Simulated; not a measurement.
# From PBEsol to G0W0: In2S3 (R-3c), part 2 of 3

Wanted: the gap of In2S3 (R-3c) with a many-body correction, and the time that it takes.

PBEsol, then G0W0 on it, plane waves, PAW. Known limits of the many-body steps: finite bands, screening cutoff and k mesh; no spin-orbit coupling in G0W0; d shells not analysed; large ε∞ on the G0W0 mesh.

So far. Step 2 (Bands along the symmetry lines): Over mesh and path the gap is 0.493 eV, from k = (0.184, -0.184, 0.000) to k = Γ. The least direct gap found is 0.726 eV, at k = Γ.

## 3. G0W0 on the 4×4×4 mesh

G0W0 replaces the xc potential by a self-energy built once from the orbitals of the start. Levels are corrected in the window of bands that the input names, at points of the mesh.

This step: G0W0 on PBEsol, plane waves, PAW.

File input.yaml:

```yaml
crystal:
  lattice:
    - [3.2805, 1.8939975581, 5.8566666667]
    - [-3.2805, 1.8939975581, 5.8566666667]
    - [0.0, -3.7879951162, 5.8566666667]
  atoms:
    - { symbol: In, position: [0.3554877276, 0.3554877276, 0.3554877276] }
    - { symbol: In, position: [0.1445122724, 0.1445122724, 0.1445122724] }
    - { symbol: In, position: [0.6445122724, 0.6445122724, 0.6445122724] }
    - { symbol: In, position: [0.8554877276, 0.8554877276, 0.8554877276] }
    - { symbol: S, position: [0.5471086967, 0.9528913033, 0.25] }
    - { symbol: S, position: [0.25, 0.5471086967, 0.9528913033] }
    - { symbol: S, position: [0.9528913033, 0.25, 0.5471086967] }
    - { symbol: S, position: [0.4528913033, 0.0471086967, 0.75] }
    - { symbol: S, position: [0.75, 0.4528913033, 0.0471086967] }
    - { symbol: S, position: [0.0471086967, 0.75, 0.4528913033] }
kpoints:
  mp_grid: { grid: [4, 4, 4] }
hamiltonian:
  xc: pbesol
scf:
  occupations: { method: fixed }
gw:
  n_empty_bands: 1098
  ecut_chi: 170.0
  qp_bands: [v3, c3]
  qp_kpoints: band_edges
  screening: { model: contour_deformation }
```

Started as:

```
$ dft run input.yaml --threads 3 --pin off --max-ram 92160MiB --backend cuda --events-out ev --progress --plain --runs-dir out --devices 1 --max-vram 13GiB
```

Numbers of over 12 decimals in the logs are rounded to 6 here.

Output:

```text
GPUs: using 1 of 1 available (devices: 1).
[...]
GPU FFT provider: cuFFT
GPU libraries: cuBLAS 13.8.2, cuFFT 12.4.0, cuSOLVER 12.3.4
Crystal: 10 atoms, lattice volume = 218.334 Å³
Basis set: ecut = 420 eV, 4243 PW (Γ)
Bands: 54, of which v1, the nominal top of the filled ones, is band 44 counted from 1 (43 counted from 0)
Symmetry: 12 space group operations
[...]
k-points: 13 of 64
[...]
GPU buffer pool allocated for 110592 grid points (all kernels)
[...]
SCF iter   1: F=—  HF=-27416.771491 eV  |F-HF|=—  |Δ(HF+E_count)|=         —  Δρ=5.51e-3  dr2=8.64e-2  ethr=1.77e-3  ⟨swp⟩=5.1  Hψ=2253  notcnv=0  defer=101
[...]
SCF iter   7: F=-27416.745158 eV  HF=-27416.745158 eV  |F-HF|=5.16e-9  |Δ(HF+E_count)|=   1.06e-7  Δρ=1.34e-6  dr2=5.91e-9  ethr=1.14e-10  ⟨swp⟩=11.3  Hψ=2800  notcnv=0
SCF 1 converged in 7 iterations: F = -27416.745158 eV  dr2 = 5.91e-9
[...]
NSCF: frozen V_eff on 13 k-points
the band table was solved once the SCF had ended and its energy, with any forces and stress, was formed, with the checks that follow a solve (2782 applications of the Hamiltonian). They found nothing against the state; the energy, forces and stress were not computed again (output.eigenvalues in the input reference)
[...]
G₀W₀ screening: q 1/13
[... further progress lines ...]
[...]
SCF converged after 7 iterations
Free energy (F): -27416.745158 eV
[...]
Internal energy: -27416.745158 eV  (E = F + TS)
E sigma→0 (E₀):  -27416.745158 eV
Fermi energy:    6.947894 eV
[...]
--- Band table (eV; the first three rows and the last of 13) ---
  k-point 0: bands = [... 40 lower, 6.7340, 6.7340, 6.7829, 6.7829, 7.5091, 9.4150, 9.8498, 11.9439, ... 6 higher]
  k-point 1: bands = [... 40 lower, 6.3491, 6.3550, 6.8106, 6.9479, 9.0315, 9.3316, 10.1870, 10.9872, ... 6 higher]
  k-point 2: bands = [... 40 lower, 6.0271, 6.0271, 6.8279, 6.8279, 9.2685, 9.2685, 10.1824, 10.1824, ... 6 higher]
  k-point 12: bands = [... 40 lower, 6.7175, 6.7175, 6.7175, 6.7175, 9.1865, 9.1865, 10.4578, 10.4578, ... 6 higher]
--- G₀W₀: contour deformation, 8 samples at zero and on the imaginary axis and 2 off it, 64 q-points, 1098 empty bands' worth ---
  eigenvalues of the whole cell's RPA ε∞ on this k-mesh (on a slab, of 1 + 4πα/V) = 10.2213, 11.2131, 11.2131; static W/v taken at q = 0 is 0.091816
  gw.qp_kpoints: band_edges: 13 of 13 stored k-points solved, in 1 pass; an edge of the gap read off the rows below is read off those points alone
    ik  band        ε_KS         Σx   Σc(E_QP)       V_xc       Z   E_QP_lin       E_QP  E_QP is
     0    42      6.7340   -18.8862     1.9320   -16.3704  0.7310     6.1254     6.1502  root
     0    43      6.7829   -18.1708     2.0073   -15.5919  0.7253     6.1883     6.2113  root
     0    44      6.7829   -18.1708     2.0073   -15.5919  0.7253     6.1883     6.2113  root
     0    45      7.5091   -12.3748    -3.6302   -16.1596  0.7775     7.6643     7.6637  root
     0    46      9.4150   -11.2758    -3.7111   -15.1305  0.7464     9.5592     9.5586  root
     0    47      9.8498    -8.8405    -4.1528   -13.2120  0.7693    10.0701    10.0685  root
     1    42      6.3550   -18.4821     1.9279   -15.9872  0.7292     5.7655     5.7880  root
     1    43      6.8106   -18.2296     2.0032   -15.6516  0.7254     6.2123     6.2359  root
     1    44      6.9479   -18.4617     1.9840   -15.8981  0.7259     6.3441     6.3683  root
     1    45      9.0315   -12.4656    -3.6322   -16.2359  0.7617     9.1702     9.1697  root
     1    46      9.3316   -11.2796    -3.6677   -15.0877  0.7492     9.4727     9.4721  root
     1    47     10.1870   -10.2247    -4.2588   -14.7148  0.7543    10.4202    10.4182  root
     2    42      6.0271   -17.9105     2.2269   -15.1094  0.7167     5.4273     5.4529  root
     2    43      6.8279   -18.4037     1.9796   -15.8470  0.7266     6.2268     6.2508  root
     2    44      6.8279   -18.4037     1.9796   -15.8470  0.7266     6.2268     6.2508  root
     2    45      9.2685   -10.5928    -3.8093   -14.5724  0.7605     9.4396     9.4387  root
     2    46      9.2685   -10.5928    -3.8093   -14.5724  0.7605     9.4396     9.4387  root
     2    47     10.1824   -11.0594    -4.3222   -15.6217  0.7524    10.4246    10.4225  root
     3    42      6.4849   -18.4792     2.0118   -15.8909  0.7271     5.8844     5.9085  root
     3    43      6.6945   -18.0786     2.0551   -15.4461  0.7239     6.0928     6.1171  root
     3    44      6.8062   -18.7174     1.8991   -16.2458  0.7306     6.2110     6.2338  root
     3    45      9.2093   -11.9879    -3.6216   -15.7444  0.7533     9.3447     9.3442  root
     3    46      9.4577   -11.7208    -3.7724   -15.6449  0.7557     9.6100     9.6094  root
     3    47     10.3197   -10.2637    -4.3174   -14.8164  0.7508    10.5571    10.5550  root
     4    42      6.5126   -18.3223     2.0322   -15.7142  0.7245     5.9126     5.9367  root
     4    43      6.5464   -18.3522     2.0318   -15.7424  0.7256     5.9439     5.9684  root
     4    44      6.7070   -18.4000     1.9941   -15.8256  0.7270     6.1020     6.1266  root
     4    45      9.3941   -10.8712    -3.8622   -14.9121  0.7570     9.5738     9.5728  root
     4    46      9.5969   -10.4577    -4.0452   -14.7087  0.7620     9.8041     9.8027  root
     4    47      9.7472   -10.7131    -4.0954   -15.0153  0.7602     9.9554     9.9540  root
     5    42      6.6705   -18.3990     1.9325   -15.8980  0.7277     6.0794     6.1020  root
     5    43      6.6880   -18.3987     2.0670   -15.7495  0.7240     6.0806     6.1057  root
     5    44      6.9428   -18.5038     1.9507   -15.9748  0.7277     6.3406     6.3644  root
     5    45      9.1078   -11.0122    -3.6340   -14.7883  0.7567     9.2505     9.2499  root
     5    46      9.6344   -10.9790    -4.0796   -15.2665  0.7622     9.8438     9.8423  root
     5    47     10.0234   -10.3323    -4.2209   -14.7777  0.7584    10.2498    10.2479  root
     6    42      6.4102   -18.5438     1.9593   -16.0109  0.7296     5.8132     5.8366  root
     6    43      6.7989   -18.7247     1.9227   -16.2278  0.7296     6.2015     6.2247  root
     6    44      6.8473   -18.5462     1.9698   -15.9930  0.7272     6.2390     6.2639  root
     6    45      9.6840   -10.7752    -4.1307   -15.1323  0.7631     9.9120     9.9103  root
[...]
11    42      6.3885   -18.2075     2.1442   -15.4794  0.7217     5.7784     5.8046  root
    11    43      6.6369   -18.3346     1.9889   -15.7664  0.7261     6.0331     6.0577  root
    11    44      6.6369   -18.3346     1.9889   -15.7664  0.7261     6.0331     6.0577  root
    11    45      9.6030   -10.8587    -3.9845   -15.0369  0.7578     9.7979     9.7967  root
    11    46      9.6030   -10.8587    -3.9845   -15.0369  0.7578     9.7979     9.7967  root
    11    47     10.0867   -10.2954    -4.2391   -14.7604  0.7576    10.3144    10.3125  root
    12    42      6.7175   -18.5010     2.0229   -15.8960  0.7265     6.1106     6.1354  root
    12    43      6.7175   -18.5010     2.0229   -15.8960  0.7265     6.1106     6.1354  root
    12    44      6.7175   -18.5010     2.0229   -15.8960  0.7265     6.1106     6.1354  root
    12    45      9.1865   -10.5769    -3.8880   -14.6475  0.7620     9.3700     9.3690  root
    12    46      9.1865   -10.5769    -3.8880   -14.6475  0.7620     9.3700     9.3690  root
    12    47     10.4578    -9.4283    -4.3111   -13.9416  0.7669    10.6615    10.6600  root
```

Run time: 3.3 min. Hardware: 1 × NVIDIA H100 80GB HBM3 (shared by 6 runs) with 3 threads of AMD EPYC 7R13 (Zen 3), shared host; peak memory 5.4 GiB.

Numbers from this step:

* bands summed: 1142
* RPA ε∞ on this mesh (eigenvalues): 10.22, 11.21, 11.21
* plane waves in the screening matrix: 1087
* q-points in the mesh: 64
* G0W0 gap over the corrected points: 1.295 eV
* k of the valence top: 0, 0, 0.25
* k of the conduction bottom: 0, 0, 0
* starting gap on the mesh: 0.5612 eV
* Z at the valence top: 0.7259
* Z at the conduction bottom: 0.7775
* least direct G0W0 gap over the corrected points: 1.452 eV

Over all 13 irreducible mesh points the G0W0 gap is 1.295 eV, from k = (0.000, 0.000, 0.250) to k = Γ. The PBEsol gap of this run on the mesh is 0.561 eV. The two states that bound the G0W0 gap lie that far apart at the start, so the correction of the gap is 1.295 − 0.561 = +0.734 eV.

Labels follow the order of the start: v1 is the top filled band, c1 the lowest empty one; levels that stay degenerate share a row, the window can cut a multiplet, doubted levels are not marked in this list, bands outside the window were not corrected, and the list may be a part of the corrected levels. Levels before and after the correction, in eV, zero at the valence-band top of each column:

```
           conduction bottom  valence top
Kohn-Sham               0.56         0.00
     G0W0               1.30         0.00
```

```
                   level  occupation  energy (eV)
Kohn-Sham           Γ v3           2       -0.214
Kohn-Sham        Γ v2-v1           2       -0.165
Kohn-Sham           Γ c1           0        0.561
Kohn-Sham           Γ c2           0        2.467
Kohn-Sham           Γ c3           0        2.902
Kohn-Sham  (0 0 0.25) v3           2       -0.593
Kohn-Sham  (0 0 0.25) v2           2       -0.137
Kohn-Sham  (0 0 0.25) v1           2        0.000
Kohn-Sham  (0 0 0.25) c1           0        2.084
Kohn-Sham  (0 0 0.25) c2           0        2.384
Kohn-Sham  (0 0 0.25) c3           0        3.239
     G0W0           Γ v3           2       -0.218
     G0W0        Γ v2-v1           2       -0.157
     G0W0           Γ c1           0        1.295
     G0W0           Γ c2           0        3.190
     G0W0           Γ c3           0        3.700
     G0W0  (0 0 0.25) v3           2       -0.580
     G0W0  (0 0 0.25) v2           2       -0.132
     G0W0  (0 0 0.25) v1           2        0.000
     G0W0  (0 0 0.25) c1           0        2.801
     G0W0  (0 0 0.25) c2           0        3.104
     G0W0  (0 0 0.25) c3           0        4.050
```

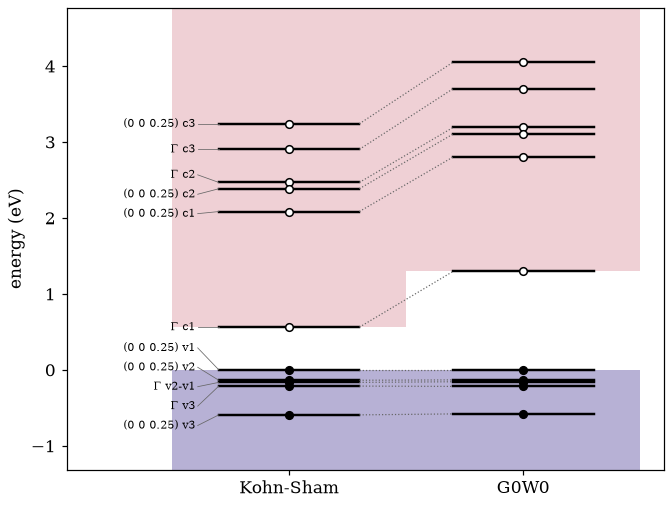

Levels before and after the correction. Shaded: valence and conduction bands. Filled marks are occupied levels, open marks empty ones.

The parts of the quasiparticle energy for the two states that bound the G0W0 gap, in eV on the run's own scale (QP = start + Σx + Σc − Vxc, with Σc at the quasiparticle energy):

| edge | k | band | start | Σx | Σc | Vxc | Z | QP |
| --- | --- | --- | --- | --- | --- | --- | --- | --- |
| valence top | (0.000, 0.000, 0.250) | 44 | 6.948 | −18.462 | 1.984 | −15.898 | 0.726 | 6.368 |
| conduction bottom | Γ | 45 | 7.509 | −12.375 | −3.630 | −16.160 | 0.777 | 7.664 |

(Part 2 of 3 ends here.)

[Paths, hosts, dates, memory and timing lines, banners, echoed tables and standing remarks are left out of the program output.]

[Logs are printed without paths, hosts, clocks, repeated set-up lines and the standing remarks that a program may print on its own settings, such as how far it seeks lower states.]

[Runs of the session that timed out or met a known fault of the program may be left out.]

[Cells called generated may have been cut or substituted from an entry of the Crystallography Open Database or the Materials Project.]

[Hosts, paths, dates, database ids (printed as entryN), source tags and the programs' standing remarks are cut or masked in the printed files.]

[Where an RPA ε∞ is given, it is that of the G0W0 mesh and is not shown converged in it. Names of k-points follow the symmetry that the program found, which can be lower than the space group named. Band edges on a path are those of the sampled points; other points can move an edge, and change direct to indirect where valleys lie close.]

[Hybrid gaps are those of their k-mesh and are not shown converged in it.]
